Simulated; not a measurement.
## O_C-V_Si (0) in a 216-atom cell of SiC (F-43m)

How does the lattice of SiC (F-43m) respond to O_C-V_Si at charge 0, and which states lie at the filling edge? The model is a cell of 216 host atoms with 1 site emptied and 1 O put on a site of the host.

Main program and level: unnamed code; plane-wave PAW DFT, r2SCAN; relaxation and single points of a defect supercell.

## 1. The starting structure

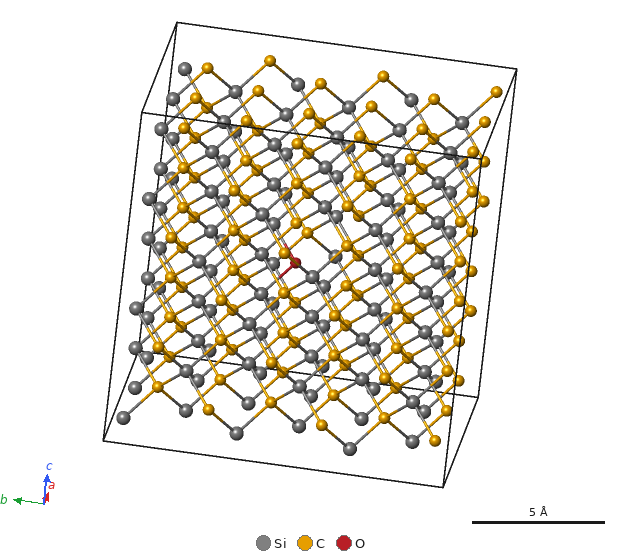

Start, viewed from a free direction; silicon grey, carbon orange, oxygen red.

The cell holds 215 atoms: 107 Si, 107 C and 1 O. Cell: a = 13.070 Å, b = 13.070 Å, c = 13.070 Å, α = 90.0°, β = 90.0°, γ = 90.0°. It derives from SiC (space group F-43m). Nearest the centre at fractional (0.542, 0.542, 0.625): O112 at 0.94 Å, Si208 at 2.37 Å, Si177 at 2.37 Å, Si130 at 2.37 Å, C109 at 2.37 Å, C117 at 2.37 Å, C118 at 2.37 Å, C132 at 3.22 Å.

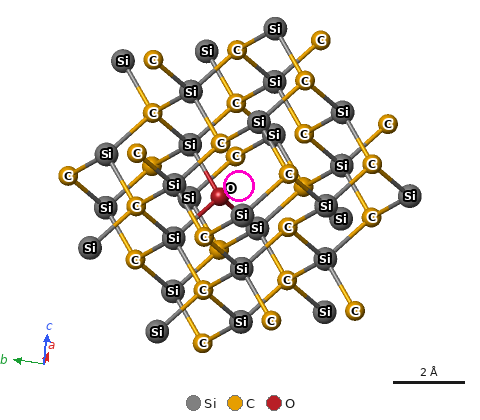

The atoms within 5 Å of the centre. A ring marks the centre wherever it is empty.

Known beforehand: the electronic dielectric constant, 7.06, and the static one, 10.44, computed on the host (DFPT, PBEsol, on the r2SCAN cell), and a cell off the functional's own equilibrium shifts the ionic part.

The cell's shortest repeat is 13.1 Å.

Spin is on, and the cell's moment is fixed at 2 μB.

## 2. Relaxing the atoms, r2SCAN

Each atom starts 0.05 Å or so off its site in a random direction: a symmetric start keeps its symmetry, and would miss off-centre moves and Jahn–Teller distortions. Forces are taken at the zone centre alone. The moment is locked at 2 μB to get this spin state; other moments, where tried, are runs of their own.

q0_M2.relax_smeared/input.yaml

```yaml
crystal:
  lattice:
    - [13.06968448, 0.0, 0.0]
    - [0.0, 0.0, -13.06968448]
    - [0.0, 13.06968448, 0.0]
  atoms:
    - { symbol: Si, position: [0.0, 0.0, 0.0] }
    - { symbol: Si, position: [0.0, 0.16666667, 0.16666667] }
[... 37 atom lines left out ...]
    - { symbol: C, position: [0.25, 0.58333333, 0.58333333] }
[... 6 atom lines left out ...]
    - { symbol: C, position: [0.25, 0.41666667, 0.75] }
[... 40 atom lines left out ...]
    - { symbol: C, position: [0.58333333, 0.25, 0.58333333] }
[... 5 atom lines left out ...]
    - { symbol: C, position: [0.41666667, 0.25, 0.75] }
[... 11 atom lines left out ...]
    - { symbol: Si, position: [0.33333333, 0.5, 0.5] }
    - { symbol: Si, position: [0.5, 0.33333333, 0.5] }
    - { symbol: Si, position: [0.5, 0.5, 0.33333333] }
    - { symbol: C, position: [0.41666667, 0.41666667, 0.58333333] }
    - { symbol: C, position: [0.41666667, 0.58333333, 0.41666667] }
    - { symbol: C, position: [0.58333333, 0.41666667, 0.41666667] }
    - { symbol: O, position: [0.58333333, 0.58333333, 0.58333333] }
    - { symbol: Si, position: [0.33333333, 0.33333333, 0.66666667] }
    - { symbol: Si, position: [0.33333333, 0.5, 0.83333333] }
    - { symbol: Si, position: [0.5, 0.33333333, 0.83333333] }
    - { symbol: C, position: [0.41666667, 0.41666667, 0.91666667] }
    - { symbol: C, position: [0.41666667, 0.58333333, 0.75] }
    - { symbol: C, position: [0.58333333, 0.41666667, 0.75] }
    - { symbol: C, position: [0.58333333, 0.58333333, 0.91666667] }
[... 8 atom lines left out ...]
    - { symbol: Si, position: [0.33333333, 0.66666667, 0.33333333] }
[... 1 atom line left out ...]
    - { symbol: Si, position: [0.5, 0.66666667, 0.5] }
[... 1 atom line left out ...]
    - { symbol: C, position: [0.41666667, 0.75, 0.58333333] }
[... 1 atom line left out ...]
    - { symbol: C, position: [0.58333333, 0.75, 0.41666667] }
    - { symbol: C, position: [0.58333333, 0.91666667, 0.58333333] }
    - { symbol: Si, position: [0.33333333, 0.66666667, 0.66666667] }
[... 1 atom line left out ...]
    - { symbol: Si, position: [0.5, 0.66666667, 0.83333333] }
    - { symbol: Si, position: [0.5, 0.83333333, 0.66666667] }
    - { symbol: C, position: [0.41666667, 0.75, 0.91666667] }
[... 1 atom line left out ...]
    - { symbol: C, position: [0.58333333, 0.75, 0.75] }
[... 34 atom lines left out ...]
    - { symbol: Si, position: [0.66666667, 0.5, 0.5] }
    - { symbol: Si, position: [0.83333333, 0.33333333, 0.5] }
[... 1 atom line left out ...]
    - { symbol: C, position: [0.75, 0.41666667, 0.58333333] }
    - { symbol: C, position: [0.75, 0.58333333, 0.41666667] }
[... 1 atom line left out ...]
    - { symbol: C, position: [0.91666667, 0.58333333, 0.58333333] }
    - { symbol: Si, position: [0.66666667, 0.33333333, 0.66666667] }
    - { symbol: Si, position: [0.66666667, 0.5, 0.83333333] }
[... 1 atom line left out ...]
    - { symbol: Si, position: [0.83333333, 0.5, 0.66666667] }
    - { symbol: C, position: [0.75, 0.41666667, 0.91666667] }
    - { symbol: C, position: [0.75, 0.58333333, 0.75] }
[... 10 atom lines left out ...]
    - { symbol: Si, position: [0.66666667, 0.66666667, 0.33333333] }
    - { symbol: Si, position: [0.66666667, 0.83333333, 0.5] }
    - { symbol: Si, position: [0.83333333, 0.66666667, 0.5] }
[... 1 atom line left out ...]
    - { symbol: C, position: [0.75, 0.75, 0.58333333] }
[... 3 atom lines left out ...]
    - { symbol: Si, position: [0.66666667, 0.66666667, 0.66666667] }
    - { symbol: Si, position: [0.66666667, 0.83333333, 0.83333333] }
    - { symbol: Si, position: [0.83333333, 0.66666667, 0.83333333] }
[... 4 atom lines left out ...]
    - { symbol: C, position: [0.91666667, 0.91666667, 0.91666667] }
  host:
    repeats: [3, 3, 3]
    atoms:
      - { symbol: Si, position: [0.0, 0.0, 0.0] }
      - { symbol: Si, position: [0.0, 0.5, 0.5] }
      # ... 6 more atoms of the perfect host
basis:
  ecutwfc: 500
  xc_grid: 2
hamiltonian:
  xc: r2scan
kpoints:
  mp_grid: { grid: [1, 1, 1] }
magnetization:
  spin_polarized: true
  initial_magnetization: 2
  spin_locking: { lock_magnetization: hard }
scf:
  occupations: { method: fermi_dirac, width: 0.01 }
  max_iter: 60
output:
  forces: true
  charged_corrections:
    epsilon: 7.06
    static_epsilon: 10.44
    defect_position: [0.541667, 0.541667, 0.625]
relax:
  f_tol: 0.01
  max_steps: 80
  random_displacement: { amplitude: 0.05, seed: 4947 }
checkpoint:
  write: "../q0_M2.relax_smeared.run"
  compress: false
  write_wavefunctions: true
  write_every: 100000
```

The run is started by

```console
$ dft run input.yaml --threads 12 --pin off --max-ram 56524MiB --backend cuda --events-out ev --progress --plain --runs-dir out --max-vram 78GiB
```

Numbers of over 12 decimals in the logs are rounded to 6 here.

What it wrote:

```text
[... repeated set-up lines and file paths are left out, and long positions are rounded to six places ...]
Warning: This run holds its total moment fixed (magnetization.spin_locking.lock_magnetization: hard) and mixes its density by anderson or broyden (scf.mixing.algorithm, typed or taken by auto). [...]
Engine: dft, aarch64-unknown-linux-gnu
Pseudopotentials: kind: paw
Pseudopotential: Si, paw, valence charge 4, recommended cutoff 500 eV (meta_gga), Si.paw
Pseudopotential: C, paw, valence charge 4, recommended cutoff 500 eV (meta_gga), C.paw
Pseudopotential: O, paw, valence charge 6, recommended cutoff 500 eV (meta_gga), O.paw
Functional definition: r2SCAN
  parameter k0 = 0.174
  parameter k1 = 0.065
  parameter a1 = 4.9479
  exchange = r2scan_x(k0 = k0, k1 = k1, a1 = a1)
  correlation = r2scan_c
[...]
Crystal: 215 atoms, lattice volume = 2232.520 Å³
Basis set: ecut = 500 eV, 56619 PW (Γ), exchange–correlation on 192×192×192 points (8 copies of the dense FFT grid, shifted against one another)
Bands: 647, of which v1, the nominal top of the filled ones, is band 431 counted from 1 (430 counted from 0)
Symmetry: 1 space group operations
k-points: 1
Non-local potential: Si, projectors of the file, l = 0: 2, l = 1: 2, l = 2: 2
Non-local potential: C, projectors of the file, l = 0: 2, l = 1: 2, l = 2: 1
Non-local potential: O, projectors of the file, l = 0: 2, l = 1: 2, l = 2: 1
PAW form: soft (Blöchl's): semilocal exchange-correlation on the pseudo side does not see the compensation charge
PAW frozen core: Si, regenerated for the run's functional (the file was generated under x = pbe(κ = 0.804, μ = 0.219515), c = pbe(β = 0.066725))
PAW frozen core: C, regenerated for the run's functional (the file was generated under x = pbe(κ = 0.804, μ = 0.219515), c = pbe(β = 0.066725))
PAW frozen core: O, regenerated for the run's functional (the file was generated under x = pbe(κ = 0.804, μ = 0.219515), c = pbe(β = 0.066725))
PAW one-centre angular grid: Si, 302 points (default); XC on 160 Gauss nodes
PAW one-centre angular grid: C, 302 points (default); XC on 239 of its mesh's 2573 points in the sphere
PAW one-centre angular grid: O, 302 points (default); XC on 160 Gauss nodes
Initial density: superposition of atomic densities (chi_scale 0.1, normalization cell, long waves kept (reshape's long-wave potential 0.48 eV rms))
Starting moments: Σ|m| = 2 μB on 215 of 215 sites
Initial wavefunctions: pseudopotential atomic-orbital guess
[...]
Functional: x = r2scan, c = r2scan; τ floored in thin density (d = 2e-4 eV/Å³)
SCF iter   1: F=—  HF=-96082.703517 eV  |F-HF|=—  |Δ(HF+E_count)|=         —  Δρ=7.60e-2 (↑7.55e-2 ↓7.60e-2)  dr2=6.98e2  dr2_τ=1.65e1  dr2_m=1.49e-1  M=2.000 μB ∫|m|=2.002 μB  β_m=1.20  ethr=3.10e-3  ⟨swp⟩=6.0  Hψ=5346  notcnv=0  defer=402
preconditioner: auto → Resta (q_TF=auto, 2.328 Å⁻¹)  ε∞=3.9  [insulator: Δε(μ)=0.045 eV  Ē_g=13.595 eV  σ=0.010 eV  W_gap=0.81  n_scr=460 (ndim 8)  ℏωp=23.1 eV  f_vac=0.000  D(μ)=17.45/eV (n_scr^D=80)  ε∞_Penn≈3.9]
spin=Collinear: Resta preconditioning applied to the charge; magnetization (m = ρ↑ − ρ↓) channel mixes plain (no charge-response kernel on spin).
SCF iter   2: F=—  HF=-95964.367459 eV  |F-HF|=—  |Δ(HF+E_count)|=    1.18e2  Δρ=4.33e-2 (↑4.33e-2 ↓4.33e-2)  dr2=2.02e2  dr2_τ=1.96e0  dr2_m=2.00e-1  M=2.000 μB ∫|m|=2.303 μB  β_m=1.20  ethr=3.10e-3  ⟨swp⟩=4.5  Hψ=3326  notcnv=0  defer=418  κ⁻¹=1.0e0(r=1)
[...]
SCF 1 converged in 14 iterations: F = -95928.523960 eV  dr2 = 4.81e-7
[...]
SCF 2 converged in 8 iterations: F = -95933.948799 eV  dr2 = 2.43e-5
[...]
SCF 3 converged in 8 iterations: F = -95935.950404 eV  dr2 = 2.47e-5
[...]
SCF 4 converged in 8 iterations: F = -95935.955280 eV  dr2 = 3.46e-7
[...]
SCF 5 converged in 8 iterations: F = -95935.956783 eV  dr2 = 7.34e-8
[...]
SCF 6 converged in 2 iterations: F = -95935.956783 eV  dr2 = 4.41e-8
[...]
SCF 7 converged in 2 iterations: F = -95935.956783 eV  dr2 = 2.15e-8
[...]
- { symbol: C, position: [0.915948, 0.250436, 0.583537] }
    - { symbol: Si, position: [0.666560, 0.000215, 0.666930] }
    - { symbol: Si, position: [0.666248, 0.166956, 0.833549] }
    - { symbol: Si, position: [0.833173, -0.000123, 0.833552] }
    - { symbol: Si, position: [0.833094, 0.166500, 0.666962] }
    - { symbol: C, position: [0.749814, 0.083108, 0.916738] }
    - { symbol: C, position: [0.750147, 0.249569, 0.749683] }
    - { symbol: C, position: [0.916528, 0.082914, 0.750099] }
    - { symbol: C, position: [0.916302, 0.249832, 0.916825] }
    - { symbol: Si, position: [0.666249, 0.333113, -0.000295] }
    - { symbol: Si, position: [0.666561, 0.499735, 0.166444] }
    - { symbol: Si, position: [0.833176, 0.333109, 0.166778] }
    - { symbol: Si, position: [0.833092, 0.499702, 0.000155] }
    - { symbol: C, position: [0.749822, 0.416714, 0.250367] }
    - { symbol: C, position: [0.749989, 0.583266, 0.083578] }
    - { symbol: C, position: [0.916528, 0.416563, 0.083737] }
    - { symbol: C, position: [0.916611, 0.583391, 0.250202] }
    - { symbol: Si, position: [0.666770, 0.333736, 0.334156] }
    - { symbol: Si, position: [0.668945, 0.500149, 0.497867] }
    - { symbol: Si, position: [0.832655, 0.333737, 0.500053] }
    - { symbol: Si, position: [0.833850, 0.499714, 0.332967] }
    - { symbol: C, position: [0.747755, 0.418913, 0.583749] }
    - { symbol: C, position: [0.750261, 0.583851, 0.416548] }
    - { symbol: C, position: [0.916451, 0.416707, 0.416988] }
    - { symbol: C, position: [0.916729, 0.583241, 0.583413] }
    - { symbol: Si, position: [0.664216, 0.333990, 0.667308] }
    - { symbol: Si, position: [0.664208, 0.499349, 0.832670] }
    - { symbol: Si, position: [0.832562, 0.333215, 0.833443] }
    - { symbol: Si, position: [0.833447, 0.499986, 0.666664] }
    - { symbol: C, position: [0.750146, 0.416977, 0.917088] }
    - { symbol: C, position: [0.747752, 0.582901, 0.747736] }
    - { symbol: C, position: [0.916106, 0.416683, 0.749972] }
    - { symbol: C, position: [0.915943, 0.583124, 0.916214] }
    - { symbol: Si, position: [0.666304, 0.666148, 8.997593884838328e-5] }
    - { symbol: Si, position: [0.666648, 0.833231, 0.166551] }
    - { symbol: Si, position: [0.833388, 0.666485, 0.166546] }
    - { symbol: Si, position: [0.833236, 0.833078, -1.2748604073220118e-5] }
    - { symbol: C, position: [0.750226, 0.750067, 0.249944] }
    - { symbol: C, position: [0.749961, 0.916426, 0.083354] }
    - { symbol: C, position: [0.916584, 0.749801, 0.083352] }
    - { symbol: C, position: [0.916721, 0.916561, 0.250095] }
    - { symbol: Si, position: [0.666987, 0.666832, 0.332311] }
    - { symbol: Si, position: [0.666981, 0.834352, 0.499828] }
    - { symbol: Si, position: [0.834498, 0.666824, 0.499830] }
    - { symbol: Si, position: [0.833545, 0.833384, 0.333273] }
    - { symbol: C, position: [0.750254, 0.750102, 0.582799] }
    - { symbol: C, position: [0.750226, 0.916714, 0.416592] }
    - { symbol: C, position: [0.916868, 0.750064, 0.416592] }
    - { symbol: C, position: [0.916608, 0.916448, 0.583271] }
    - { symbol: Si, position: [0.668941, 0.668781, 0.666507] }
    - { symbol: Si, position: [0.666762, 0.832494, 0.832918] }
    - { symbol: Si, position: [0.832646, 0.666602, 0.832913] }
    - { symbol: Si, position: [0.833842, 0.833684, 0.666945] }
    - { symbol: C, position: [0.749672, 0.749515, 0.916501] }
    - { symbol: C, position: [0.749821, 0.916288, 0.749947] }
    - { symbol: C, position: [0.916446, 0.749665, 0.749947] }
    - { symbol: C, position: [0.916501, 0.916343, 0.916744] }
```

The job ended after 15 s (1 × NVIDIA GB200 with 12 threads of Arm Neoverse V2, shared host; peak memory 3.5 GiB).

(Continued in part 2 of 2.)

[Logs are printed without paths, hosts, clocks, repeated set-up lines and the standing remarks that a program may print on its own settings, such as how far it seeks lower states.]

[Hosts, paths, dates, database ids (printed as entryN), source tags and the programs' standing remarks are cut or masked in the printed files.]

[A defect's name tells the site on which it was built; relaxed atoms can leave that site.]

[For some hosts the program warned that the k-mesh of the response run may be too coarse for force constants and the static dielectric constant; such warnings are not shown here.]
